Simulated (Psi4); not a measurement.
**CCl3F (trichlorofluoromethane) at HF/6-31G(d) (spherical functions)**

What is the vertical singlet–triplet gap of CCl3F (trichlorofluoromethane) at HF/6-31G* (spherical functions)? Input form: an ASE script.

The calculation is run with Psi4 1.11.

**Measured values to compare with.**

NIST CCCBDB quotes, for the gas: dipole moment 0.45 D.

The results are compared with them further down.

## 1. Starting point

CCl3F: 5 atoms, total charge 0, spin state singlet. SMILES: `FC(Cl)(Cl)Cl`. The coordinates come from a PBE0-D4/def2-TZVP relaxation.

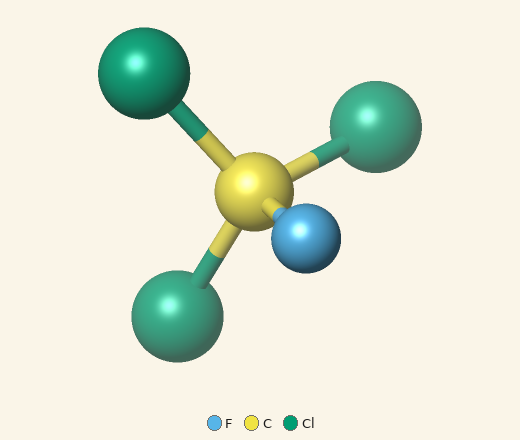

Viewed from a chosen angle; fluorine blue, carbon yellow, chlorine teal.

## 2. Energy and forces at HF/6-31G(d) (spherical functions)

Input file run_ase.py:

```python
import numpy as np
from ase.calculators.psi4 import Psi4
from ase import Atoms

atoms = Atoms(['F', 'C', 'Cl', 'Cl', 'Cl'], positions=[
    [0.911880, -0.820730, 0.677360],
    [0.044670, -0.040210, 0.033190],
    [-1.384510, 0.157610, 1.040990],
    [-0.379970, -0.814480, -1.489160],
    [0.807920, 1.517810, -0.262390],
])
calc = Psi4(atoms=atoms, method='scf', basis='6-31G*', memory='2200MB', num_threads=1, charge=0, multiplicity=1, label='psi4-calc')
calc.psi4.set_options({'puream': True, 'e_convergence': 1e-09, 'd_convergence': 1e-08, 'scf_type': 'pk'})
atoms.calc = calc

forces = atoms.get_forces()
print(f'energy: {atoms.get_potential_energy():.6f} eV')
print('forces / eV A^-1')
print(np.round(forces, 5))
```

The run is started by

```bash
$ python run_ase.py
```

psi4-calc.dat:

```text
[...]
  Running in c1 symmetry.
[...]
  Nuclear repulsion =  368.460948749158433
[...]
  Multiplicity = 1
[...]
  Nalpha       = 33
  Nbeta        = 33
[...]
    Number of basis functions: 82
[...]
   @RHF iter   1: -1515.54726403449899    6.28295e-02   6.66367e-03 DIIS/ADIIS
[...]
   @RHF iter  11: -1515.70497815311887   -1.04592e-11   5.93532e-09 DIIS
[...]
    Orbital Energies [Eh]
    ---------------------
    Doubly Occupied:
       1A   -104.860043     2A   -104.860042     3A   -104.860019
       4A    -26.363932     5A    -11.524406     6A    -10.600783
       7A    -10.600782     8A    -10.600754     9A     -8.069339
      10A     -8.069328    11A     -8.069326    12A     -8.065385
      13A     -8.065384    14A     -8.065379    15A     -8.065355
      16A     -8.065353    17A     -8.065353    18A     -1.696392
      19A     -1.253160    20A     -1.138781    21A     -1.138779
      22A     -0.899968    23A     -0.766274    24A     -0.766274
      25A     -0.746402    26A     -0.608900    27A     -0.608900
      28A     -0.527066    29A     -0.512128    30A     -0.512127
      31A     -0.479412    32A     -0.479411    33A     -0.464432
[...]
  @RHF Final Energy: -1515.70497815311887
   => Energetics <=
    Nuclear Repulsion Energy =            368.4609487491584332
    One-Electron Energy =               -2829.3931119452631719
    Two-Electron Energy =                 945.2271850429858659
    Total Energy =                      -1515.7049781531188728
[...]
 Multipole Moments:
 ------------------------------------------------------------------------------------
     Multipole            Electronic (a.u.)      Nuclear  (a.u.)        Total (a.u.)
 ------------------------------------------------------------------------------------
 L = 1.  Multiply by 2.5417464519 to convert [e a0] to [Debye]
 Dipole X            :          0.2880118           -0.4077951           -0.1197833
 Dipole Y            :         -0.2592254            0.3670308            0.1078054
 Dipole Z            :          0.2139617           -0.3029148           -0.0889531
 Magnitude           :                                                    0.1840725
[...]
  -Total Gradient:
     Atom            X                  Y                   Z
    ------   -----------------  -----------------  -----------------
       1        0.007762450094    -0.006984792613     0.005763015652
       2       -0.002234522100     0.002010283020    -0.001654828754
       3       -0.002449733206     0.001585655328    -0.000642062685
       4       -0.001876186234     0.001032508530    -0.002081968462
       5       -0.001202008542     0.002356345727    -0.001384155756
[...]
```

Standard output:

```text
energy: -41244.433260 eV
forces / eV A^-1
[[-0.39916  0.35917 -0.29635]
 [ 0.1149  -0.10337  0.08509]
 [ 0.12597 -0.08154  0.03302]
 [ 0.09648 -0.05309  0.10706]
 [ 0.06181 -0.12117  0.07118]]
```

Run time: 17 s. Hardware: 1 thread of Intel Xeon at 2.50GHz (Skylake/Cascade Lake), shared host; peak memory 0.28 GiB.

## 3. The triplet

Input file ccl3f_ase.py:

```python
import numpy as np
from ase.calculators.psi4 import Psi4
from ase import Atoms

mol = Atoms(['F', 'C', 'Cl', 'Cl', 'Cl'], positions=[
    [0.911880, -0.820730, 0.677360],
    [0.044670, -0.040210, 0.033190],
    [-1.384510, 0.157610, 1.040990],
    [-0.379970, -0.814480, -1.489160],
    [0.807920, 1.517810, -0.262390],
])
calc = Psi4(atoms=mol, method='hf', basis='6-31G*', memory='2200MB', num_threads=1, charge=0, multiplicity=3, label='ccl3f', reference='uhf')
calc.psi4.set_options({'puream': True, 'e_convergence': 1e-09, 'd_convergence': 1e-08, 'scf_type': 'pk', 'maxiter': 100})
mol.calc = calc

forces = mol.get_forces()
print(f'energy: {mol.get_potential_energy():.6f} eV')
print('forces / eV A^-1')
print(np.round(forces, 5))
```

The run is started by

```bash
$ python ccl3f_ase.py
```

ccl3f.dat, cut to the lines that bear on the results:

```text
[...]
  Running in c1 symmetry.
[...]
  Nuclear repulsion =  368.460948749158433
[...]
  Multiplicity = 3
[...]
  Nalpha       = 34
  Nbeta        = 32
[...]
    Number of basis functions: 82
[...]
   @UHF iter   1: -1515.35206877094993    2.58025e-01   4.80008e-03 DIIS/ADIIS
[...]
   @UHF iter  17: -1515.43201412496092    2.50111e-12   5.26267e-09 DIIS
[...]
   @S^2 Observed:                2.033124295E+00
[...]
  @UHF Final Energy: -1515.43201412496092
   => Energetics <=
    Nuclear Repulsion Energy =            368.4609487491584332
    One-Electron Energy =               -2828.7737879313654048
    Two-Electron Energy =                 944.8808250572460565
    Total Energy =                      -1515.4320141249609151
  UHF NO Occupations:
  HONO-2 :   32  A 1.9961571
  HONO-1 :   33  A 1.0000000
[...]
 Multipole Moments:
 ------------------------------------------------------------------------------------
     Multipole            Electronic (a.u.)      Nuclear  (a.u.)        Total (a.u.)
 ------------------------------------------------------------------------------------
 L = 1.  Multiply by 2.5417464519 to convert [e a0] to [Debye]
 Dipole X            :          0.3510322           -0.4077951           -0.0567630
 Dipole Y            :         -0.3158874            0.3670308            0.0511434
 Dipole Z            :          0.2607457           -0.3029148           -0.0421691
 Magnitude           :                                                    0.0872692
[...]
  -Total Gradient:
     Atom            X                  Y                   Z
    ------   -----------------  -----------------  -----------------
       1        0.012157953879    -0.010941346054     0.009028244606
       2       -0.042174020300     0.037955962186    -0.031319835741
       3        0.055680640430    -0.003459968271    -0.047339734864
       4        0.012623918705     0.038203657777     0.061105353018
       5       -0.038288492704    -0.061758305645     0.008525972974
[...]
```

The script printed:

```text
energy: -41237.005530 eV
forces / eV A^-1
[[-0.62519  0.56263 -0.46425]
 [ 2.16868 -1.95177  1.61053]
 [-2.86321  0.17792  2.43431]
 [-0.64915 -1.96451 -3.14216]
 [ 1.96887  3.17574 -0.43842]]
```

Wall time 17 s (1 thread of Intel Xeon at 2.50GHz (Skylake/Cascade Lake), shared host); peak memory 0.29 GiB.

## 4. Outcome

Level: HF/6-31G* (spherical functions).

| quantity | value |
| --- | --- |
| singlet: total energy | -1515.70498 Eh |
| singlet: dipole moment | 0.47 D |
| singlet: HOMO energy | -12.64 eV |
| singlet: LUMO energy | 2.94 eV |
| singlet: HOMO–LUMO gap | 15.58 eV |
| singlet: largest force on an atom | 0.613 eV/Å |
| triplet: total energy | -1515.43201 Eh |
| triplet: dipole moment | 0.22 D |
| triplet: HOMO energy (highest over α and β) | -5.70 eV |
| triplet: LUMO energy (lowest over α and β) | -4.84 eV |
| triplet: ⟨S²⟩ | 2.033 |
| triplet: largest force on an atom | 3.762 eV/Å |
| vertical energy of the triplet above the singlet | 7.428 eV |

**Reading.** At this shape the triplet lies 7.43 eV (171 kcal/mol) above the singlet. The largest force (singlet) is 0.61 eV/Å: the shape isn't a stationary point for this species at this level. At HF/6-31G*: The measured dipole moment is 0.45 D (NIST CCCBDB); the computed value is 0.02 D (4 %) too high.
